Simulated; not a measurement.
## SrFeO3: single-point calculation

- system: SrFeO3 (Pm-3m, 10 atoms in the cell)
- method: DFT PBE+U, scalar-relativistic, plane waves, PAW, Ueff = 4 eV on Fe d, spin-polarised

The structure derives from a Materials Project entry. Figures and captions count atoms from 1; the log counts them from 0 in places.

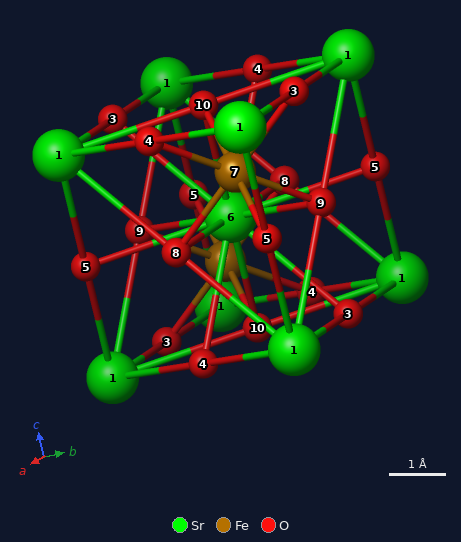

Fig. 1: The input geometry (ball-and-stick view of the cell of the calculation, seen slightly off an axis; atoms are numbered from 1 in the order of the input).

## Results in brief

- outcome: converged
- space group (tolerance 0.01 Å): Pm-3m (221)
- electrons treated: 88
- free energy: −19454.0262 eV
- Fermi energy: 10.035 eV
- gap on the k-point mesh: none (metallic)
- net moment of the cell: 8.00 μB
- integrated absolute moment: 8.48 μB
- pressure: −0.04 GPa
- largest force (length of the vector): under 0.001 eV/Å
- hardware: 8 threads of Intel Xeon @ 2.50GHz (Skylake/Cascade Lake), 192 GiB of memory available, shared host
- wall time: 3 s (CPU time 16 s)
- peak memory: 0.67 GiB

## The input
```yaml
crystal:
  lattice:
    - [0.0, 3.8960990392, 3.8960990392]
    - [3.8960990392, 0.0, 3.8960990392]
    - [3.8960990392, 3.8960990392, 0.0]
  atoms:
    - { symbol: Sr, position: [0.0, 0.0, 0.0] }
    - { symbol: Fe, position: [0.25, 0.25, 0.25], spin: 4.0 }
    - { symbol: O, position: [0.5, 0.0, 0.0] }
    - { symbol: O, position: [0.0, 0.5, 0.0] }
    - { symbol: O, position: [0.0, 0.0, 0.5] }
    - { symbol: Sr, position: [0.5, 0.5, 0.5] }
    - { symbol: Fe, position: [0.75, 0.75, 0.75], spin: 4.0 }
    - { symbol: O, position: [1.0, 0.5, 0.5] }
    - { symbol: O, position: [0.5, 1.0, 0.5] }
    - { symbol: O, position: [0.5, 0.5, 1.0] }
basis:
  ecutwfc: 420
  ecutrho_ratio: 4
kpoints:
  mp_grid: { grid: [4, 4, 4] }
hamiltonian:
  xc: pbe
  hubbard: { sites: [{ species: Fe, l: d, u_eff: 4.0 }] }
scf:
  occupations: { method: gaussian, width: 0.05 }
  lower_state_search: "off"
output:
  forces: true
  stress: true
  eigenvalues: true
  populations: true
  hubbard: { sites: [{ species: Fe, l: d }] }
magnetization:
  spin_polarized: true
checkpoint:
  read: start.run
  write: ck
  compress: false
  write_wavefunctions: false
  write_every: 100000
```

Launched with:
```bash
dft run input.yaml --threads 8 --pin off --max-ram 22528MiB --backend cpu --events-out ev --progress --plain --runs-dir out
```

## Log
```
Sr: projections on atomic orbitals take those of the free atom [Ar 3d10] 4s2 4p6 5s2, of charge +0.00 (hamiltonian.pseudopotentials.projection_atoms); the dataset's partial waves leave at most 2.8e-6 of an orbital's norm unspanned inside its sphere
Fe: projections on atomic orbitals take those of the free atom [Ne] 3s2 3p6 3d6 4s2, of charge +0.00 (hamiltonian.pseudopotentials.projection_atoms); the dataset's partial waves leave at most 1.1e-6 of an orbital's norm unspanned inside its sphere
O: projections on atomic orbitals take those of the free atom [He] 2s2 2p4, of charge +0.00 (hamiltonian.pseudopotentials.projection_atoms); the dataset's partial waves leave at most 1.9e-8 of an orbital's norm unspanned inside its sphere
Engine: dft, x86_64-unknown-linux-gnu
Pseudopotentials: kind: paw
Pseudopotential: Sr, paw, valence charge 10, recommended cutoff 420 eV (normal), Sr.paw
Pseudopotential: Fe, paw, valence charge 16, recommended cutoff 420 eV (normal), Fe.paw
Pseudopotential: O, paw, valence charge 6, recommended cutoff 420 eV (normal), O.paw
Functional definition: PBE
  parameter kappa = 0.804
  parameter beta = 0.06672455060314922
  exchange = pbe_x(kappa = kappa, mu = beta*pi^2/3)
  correlation = pbe_c(beta = beta)
Crystal: 10 atoms, lattice volume = 118.282 Å³
Basis set: ecut = 420 eV, 2277 PW (Γ), exchange–correlation on 80×80×80 points (8 copies of the dense FFT grid, shifted against one another)
Bands: 58, of which v1, the nominal top of the filled ones, is band 44 counted from 1 (43 counted from 0)
Symmetry: 96 space group operations
Space group: Pm-3m (ITA 221), of the structure as read, at distance tolerance 4.9e-5 Å
Magnetic group: BNS 221.92 (UNI 1594), of the structure as read, at distance tolerance 4.9e-5 Å
k-points: 8 of 64
Non-local potential: Sr, projectors of the file, l = 0: 3, l = 1: 2, l = 2: 2
Non-local potential: Fe, projectors of the file, l = 0: 3, l = 1: 2, l = 2: 3, l = 3: 1
Non-local potential: O, projectors of the file, l = 0: 2, l = 1: 2, l = 2: 1
PAW form: soft (Blöchl's): semilocal exchange-correlation on the pseudo side does not see the compensation charge
PAW one-centre angular grid: Sr, 110 points (default); XC on 64 Gauss nodes
PAW one-centre angular grid: Fe, 590 points (default); XC on 64 Gauss nodes
PAW one-centre angular grid: O, 110 points (default); XC on 64 Gauss nodes
Initial density: read from a saved state, or passed on in memory by an earlier SCF of this step, an earlier step, the calling program or the single point that the run made first
Stability of the state it starts from, as read at its close in the collinear treatment: not read negative (Ritz values of 1 − χ₀K, real part plus size of imaginary part, from 0.62 to 0.79, by its mixing steps under the symmetry group of the SCF that read it); its run was given moments
Starting moments: Σ|m| = 8 μB on 2 of 10 sites; this step starts from the density that it was given
Initial wavefunctions: pseudopotential atomic-orbital guess
Functional: x = pbe(κ = 0.804, μ = 0.2195149727645171), c = pbe(β = 0.06672455060314922)
iter 1 solved again at ethr=7.73e-6 eV; its pass at ethr=3.10e-3 eV (dr2=6.81e-3 eV) is discarded
SCF iter   1: F=—  HF=-19454.016764 eV  |F-HF|=—  |Δ(HF+E_count)|=         —  Δρ=5.37e-3 (↑5.28e-3 ↓5.37e-3)  dr2=6.42e-3  dr2_m=2.69e-2  M=8.009 μB ∫|m|=8.440 μB  β_m=0.30  ethr=7.73e-6  ⟨swp⟩=3.2  Hψ=5937  notcnv=0
preconditioner: auto → Kerker (q_TF=auto, 2.597 Å⁻¹)  [metal: Δε(μ)=0.034 eV  Ē_g=13.220 eV  σ=0.050 eV  W_gap=0.36  n_scr=26 (ndim 8)  ℏωp=28.2 eV  f_vac=0.001  D(μ)=5.99/eV (n_scr^D=58)]
spin=Collinear: Kerker preconditioning applied to the charge; magnetization (m = ρ↑ − ρ↓) channel mixes plain (no charge-response kernel on spin).
SCF iter   2: F=—  HF=-19454.020991 eV  |F-HF|=—  |Δ(HF+E_count)|=   4.23e-3  Δρ=3.95e-3 (↑3.95e-3 ↓3.91e-3)  dr2=2.56e-3  dr2_m=1.49e-2  M=8.004 μB ∫|m|=8.437 μB  β_m=0.65  ethr=7.30e-6  ⟨swp⟩=2.1  Hψ=1177  notcnv=0
SCF iter   3: F=—  HF=-19454.027775 eV  |F-HF|=—  |Δ(HF+E_count)|=   6.78e-3  Δρ=2.24e-3 (↑1.11e-3 ↓2.24e-3)  dr2=1.03e-2  dr2_m=6.67e-4  M=8.000 μB ∫|m|=8.450 μB  β_m=0.50  ethr=2.91e-6  ⟨swp⟩=2.0  Hψ=1704  notcnv=0
SCF iter   4: F=—  HF=-19454.026207 eV  |F-HF|=—  |Δ(HF+E_count)|=   1.57e-3  Δρ=2.64e-4 (↑2.64e-4 ↓2.43e-4)  dr2=6.56e-5  dr2_m=5.10e-5  M=8.000 μB ∫|m|=8.445 μB  β_m=0.75  ethr=2.91e-6  ⟨swp⟩=2.0  Hψ=1696  notcnv=0
SCF iter   5: F=—  HF=-19454.026245 eV  |F-HF|=—  |Δ(HF+E_count)|=   3.82e-5  Δρ=1.36e-4 (↑8.07e-5 ↓1.36e-4)  dr2=2.54e-5  dr2_m=1.03e-5  M=8.000 μB ∫|m|=8.446 μB  β_m=0.87  ethr=7.46e-8  ⟨swp⟩=1.6  Hψ=1144  notcnv=0
SCF iter   6: F=—  HF=-19454.026246 eV  |F-HF|=—  |Δ(HF+E_count)|=   5.86e-7  Δρ=2.43e-5 (↑2.00e-5 ↓2.43e-5)  dr2=3.23e-6  dr2_m=1.06e-7  M=8.000 μB ∫|m|=8.447 μB  β_m=0.87  ethr=2.88e-8  ⟨swp⟩=2.0  Hψ=1346  notcnv=0
SCF iter   7: F=—  HF=-19454.026245 eV  |F-HF|=—  |Δ(HF+E_count)|=   5.74e-7  Δρ=1.45e-5 (↑1.45e-5 ↓1.05e-5)  dr2=7.18e-7  dr2_m=5.58e-8  M=8.000 μB ∫|m|=8.447 μB  β_m=0.94  ethr=3.67e-9  ⟨swp⟩=2.1  Hψ=1287  notcnv=0
SCF iter   8: F=-19454.026245 eV  HF=-19454.026245 eV  |F-HF|=2.59e-8  |Δ(HF+E_count)|=   7.23e-8  Δρ=4.04e-6 (↑4.04e-6 ↓2.86e-6)  dr2=5.16e-8  dr2_m=7.13e-9  M=8.000 μB ∫|m|=8.447 μB  ethr=1.14e-10  ⟨swp⟩=4.4  Hψ=4139  notcnv=0
SCF 1 converged in 8 iterations: F = -19454.026245 eV  dr2 = 5.16e-8
  greatest PAW one-centre occupation: 1.001 electrons in one spin orbital (limit 2), on the Fe atom at site 6 (counted from 0), in its partial waves of l = 1
```

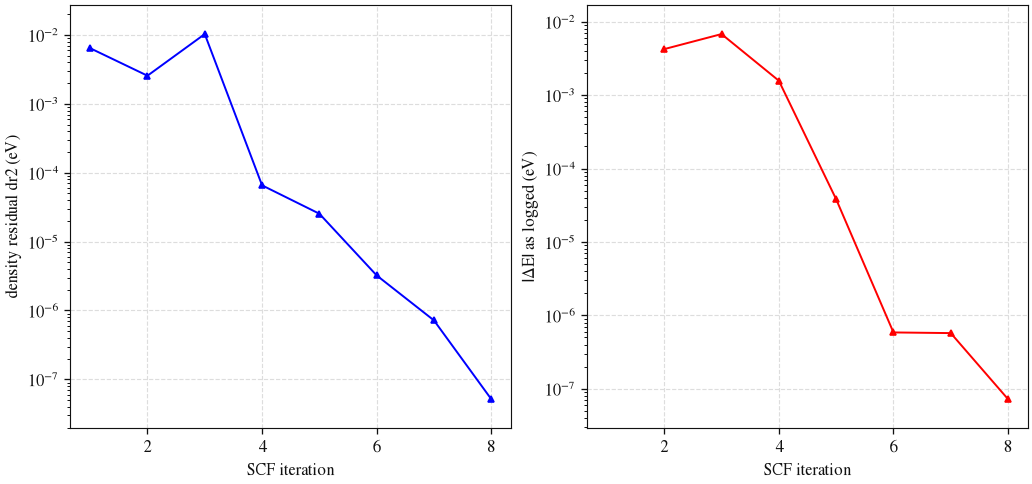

Fig. 2: Convergence of the self-consistent field: density residual dr2 and size of the energy change against the SCF iteration. The residual comes down, with one marked jump up, by a factor of about 4, at step 3.

```
SCF converged after 8 iterations
Magnetization: 8.0000 μB (48.0000 up, 40.0000 down)
Absolute magnetization: 8.4761 μB (∫|ρ↑−ρ↓|, with the PAW one-centre terms)
Spin contamination: 0.3916 ħ² per cell (⟨S²⟩ above its minimum at these occupations)
Per-site moments (μB) at R_I (Å): [(0.007467327760128169, 1.136420195951994), (3.465527201652452, 0.8035704268350001), (0.05262983388388393, 0.8035704268349999), (0.0526298338838841, 0.8035704268349999), (0.05262983388388424, 0.8035704268349999), (0.007467327760128044, 1.136420195951994), (3.4655272016524523, 0.8035704268349999), (0.052629833883884036, 0.8035704268350001), (0.05262983388388408, 0.8035704268350001), (0.05262983388388413, 0.8035704268350001)]
Free energy (F): -19454.026245 eV
Harris-Foulkes:  -19454.026245 eV  (|F-HF|=2.59e-8)
Internal energy: -19454.019256 eV  (E = F + TS)
E sigma→0 (E₀):  -19454.022751 eV
Entropy (-TS):   -0.006989 eV (-0.699 meV/atom)
Fermi energy:    10.035215 eV
--- Per-component energies (eV) ---
  E_band       = -800.663149
  E_kinetic    = 2215.557955
  E_local      = -8855.339833  (includes V_loc(G=0)·N_el)
  E_nonlocal   = 1129.768264
  E_hartree    = 3394.940098
  E_xc         = -1023.520680
  E_vxc        = -1190.447734  (∫ρ·V_xc dr)
  E_hubbard    = 4.249956  (on-site DFT+U / exact-exchange correction)
  E_vhub       = -14.992806  (the Hubbard potential's part of the band-sum identity)
  E_paw        = -9061.232560  (= ΣΔE_a)
  E_vpaw       = -875.117220  (= ΣTr[D̂ρ^β])
  E_aug_tail   = 0.017545  (compensation charges beyond the density's cutoff)
  E_ewald      = -7258.460002
  E_smearing   = -0.006989  (= −TS)
  E_closure    = -0.000000  (closes the sum)
  Σ components = -19454.026245   (vs F -19454.026245, Δ=0.00e0)
--- Forces (eV/Å), atoms counted from 1 ---
  atom   1  Sr     0.00000000    -0.00000000    -0.00000000
  atom   2  Fe     0.00000000     0.00000000    -0.00000000
  atom   3  O      0.00000000    -0.00000000     0.00000000
  atom   4  O      0.00000000    -0.00000000    -0.00000000
  atom   5  O      0.00000000     0.00000000    -0.00000000
  atom   6  Sr     0.00000000    -0.00000000     0.00000000
  atom   7  Fe    -0.00000000     0.00000000     0.00000000
  atom   8  O      0.00000000    -0.00000000    -0.00000000
  atom   9  O      0.00000000    -0.00000000    -0.00000000
  atom  10  O      0.00000000    -0.00000000    -0.00000000
  max |Σ_I F_I| component: 1.03e-25 eV/Å
--- Stress (GPa, compression-positive) ---
       -0.042340       0.000000      -0.000000
        0.000000      -0.042340       0.000000
       -0.000000       0.000000      -0.042340
  P = ⅓ Tr σ = -0.0423 GPa (-0.423 kbar)
--- Band table (eV; the first three rows and the last of 16) ---
  k-point 0 ↑: bands = ["-81.3285", "-81.3285", "-47.2749", "-47.2749", "-47.2749", "-47.2740", "-47.2740", "-47.2740", "-22.6998", "-22.6351", "-8.1604", "-6.9101", "-6.9101", "-6.8747", "-6.8747", "-6.8747", "-4.9804", "-4.9804", "-4.9804", "-4.7001", "-4.7001", "-4.7001", "2.2776", "2.2776", "2.8166", "2.8166", "2.8166", "3.3422", "3.4447", "3.4447", "3.4447", "5.4142", "5.4142", "5.8695", "5.8695", "5.8695", "8.1783", "8.1783", "8.1783", "8.5630", "8.5630", "8.5630", "9.2218", "9.2218", "9.2218", "9.6883", "9.6883", "9.6883", "11.8086", "11.8086", "15.4317", "15.4317", "15.9270", "16.8308", "16.8308", "16.8308", "17.9380", "17.9380"]
  k-point 1 ↑: bands = ["-81.3285", "-81.3285", "-47.2748", "-47.2748", "-47.2748", "-47.2741", "-47.2741", "-47.2741", "-22.6894", "-22.6446", "-8.1062", "-7.2731", "-6.9544", "-6.9544", "-6.9336", "-6.9336", "-4.8530", "-4.8530", "-4.6573", "-4.6573", "-4.6424", "-4.5331", "2.5267", "2.5267", "2.7843", "2.8836", "2.8836", "3.3327", "3.3327", "3.3354", "3.8022", "4.3138", "4.3138", "5.5181", "7.0380", "7.0380", "7.8939", "8.1222", "8.1222", "8.3303", "8.3303", "8.4952", "8.7134", "9.2455", "9.2455", "9.4506", "9.4506", "9.5068", "11.2435", "11.2435", "16.1318", "16.1318", "16.8308", "17.3186", "17.4811", "17.4811", "18.3469", "18.3469"]
  k-point 2 ↑: bands = ["-81.3285", "-81.3285", "-47.2744", "-47.2744", "-47.2744", "-47.2744", "-47.2744", "-47.2744", "-22.6663", "-22.6663", "-7.8280", "-7.8280", "-6.9921", "-6.9921", "-6.9921", "-6.9921", "-4.6731", "-4.6731", "-4.6731", "-4.6731", "-4.3643", "-4.3643", "2.9606", "2.9606", "3.0810", "3.0810", "3.0810", "3.0810", "3.2437", "3.2437", "3.2437", "3.2437", "4.7901", "4.7901", "7.6926", "7.6926", "8.0462", "8.0462", "8.0462", "8.0462", "8.3208", "8.3208", "8.3208", "8.3208", "9.0949", "9.0949", "10.1974", "10.1974", "10.1974", "10.1974", "17.4218", "17.4218", "17.4218", "17.4218", "17.6819", "17.6819", "18.8926", "18.8926"]
  k-point 7 ↓: bands = ["-76.8634", "-76.8634", "-42.9212", "-42.9212", "-42.9201", "-42.9201", "-42.9191", "-42.9191", "-22.6576", "-22.6576", "-7.7616", "-7.7616", "-6.9832", "-6.9832", "-6.6083", "-6.6083", "-4.6020", "-4.6020", "-4.5032", "-4.5032", "-4.2976", "-4.2976", "4.6432", "4.6432", "5.6648", "5.6648", "6.1072", "6.1072", "6.2655", "6.2655", "7.4387", "7.4387", "8.0378", "8.0378", "8.0642", "8.0642", "8.3882", "8.3882", "9.2721", "9.2721", "11.4362", "11.4362", "11.7132", "11.7132", "11.9588", "11.9588", "11.9779", "11.9779", "13.7384", "13.7384", "17.7951", "17.7951", "18.4780", "18.4780", "18.4838", "18.4838", "18.8334", "18.8334"]
Occupation matrices written to [file]
--- Löwdin populations: 10 sites ---
  site symbol       q [e]    m [muB]
     0     Sr      8.2996     0.0132
     1     Fe     14.4891     3.5995
     2      O      6.9471     0.1163
     3      O      6.9471     0.1163
     4      O      6.9471     0.1163
     5     Sr      8.2996     0.0132
     6     Fe     14.4891     3.5995
     7      O      6.9471     0.1163
     8      O      6.9471     0.1163
     9      O      6.9471     0.1163
  spilling = 0.008411 (of n_electrons = 88.000000)
--- Occupation matrices: 2 shells (run DFT+U table (all-electron-ortho-atomic); ε = 2.62e-3) ---
  Fe1 d_3D: site group Oh (m-3m)
  Fe1 d_3D up     Tr n = 4.7594  λ = 0.884 0.884 0.997 0.997 0.997  [2× z2 0.50 (Eg 1.00) Eg(1.00) | 3× xz 0.33 (T2g 1.00) T2g(1.00)]
  Fe1 d_3D dn     Tr n = 1.1138  λ = 0.175 0.175 0.175 0.294 0.294  [3× xz 0.33 (T2g 1.00) T2g(1.00) | 2× z2 0.50 (Eg 1.00) Eg(1.00)]
  Fe6 d_3D: site group Oh (m-3m)
  Fe6 d_3D up     Tr n = 4.7594  λ = 0.884 0.884 0.997 0.997 0.997  [2× z2 0.50 (Eg 1.00) Eg(1.00) | 3× xz 0.33 (T2g 1.00) T2g(1.00)]
  Fe6 d_3D dn     Tr n = 1.1138  λ = 0.175 0.175 0.175 0.294 0.294  [3× xz 0.33 (T2g 1.00) T2g(1.00) | 2× z2 0.50 (Eg 1.00) Eg(1.00)]
  Tr n, λ and their labels are of the run-group-symmetrised matrices; stabiliser: 96 of 192 elements of G0×{1,Θ} (closed), max defect 2.5e-15 at τ = 5.6e-4
```

## File populations.tsv
```
# site	symbol	l	j	q_up	q_dn
# orbitals = lowdin
# n_electrons = 88.000000
# spilling = 0.008411
# projection_atom_Sr: [Ar 3d10] 4s2 4p6 5s2
# projection_atom_Fe: [Ne] 3s2 3p6 3d6 4s2
# projection_atom_O: [He] 2s2 2p4
0	Sr	0_4S	-	0.985226	0.984937
0	Sr	0_5S	-	0.179296	0.167461
0	Sr	1_4P	-	2.991912	2.990809
1	Fe	0_3S	-	0.992174	0.992671
1	Fe	0_4S	-	0.259319	0.234462
1	Fe	1_3P	-	2.997413	2.997712
1	Fe	2_3D	-	4.795362	1.219964
2	O	0_2S	-	0.940223	0.913950
2	O	1_2P	-	2.591433	2.501454
3	O	0_2S	-	0.940223	0.913950
3	O	1_2P	-	2.591433	2.501454
4	O	0_2S	-	0.940223	0.913950
4	O	1_2P	-	2.591433	2.501454
5	Sr	0_4S	-	0.985226	0.984937
5	Sr	0_5S	-	0.179296	0.167461
5	Sr	1_4P	-	2.991912	2.990809
6	Fe	0_3S	-	0.992174	0.992671
6	Fe	0_4S	-	0.259319	0.234462
6	Fe	1_3P	-	2.997413	2.997712
6	Fe	2_3D	-	4.795362	1.219964
7	O	0_2S	-	0.940223	0.913950
7	O	1_2P	-	2.591433	2.501454
8	O	0_2S	-	0.940223	0.913950
8	O	1_2P	-	2.591433	2.501454
9	O	0_2S	-	0.940223	0.913950
9	O	1_2P	-	2.591433	2.501454
```

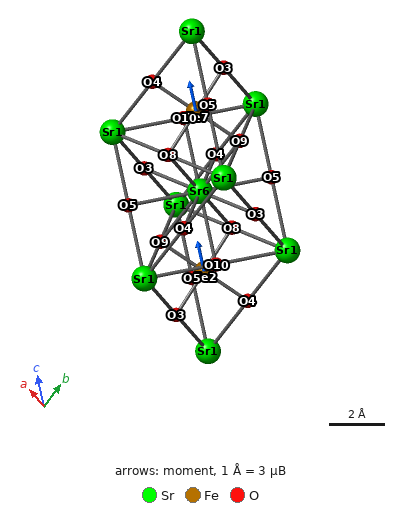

Fig. 3: Magnetic moments of the sites as blue arrows (ball-and-stick view of the cell of the calculation, seen at an oblique angle; atoms are numbered from 1 in the order of the input); small moments hardly show. The run is collinear, so the axis drawn is arbitrary. Site moments: Fe2, Fe7 (3.47 μB); all 6 O atoms (0.05 μB). They are counted near the atoms and needn't add up to the moment of the cell.
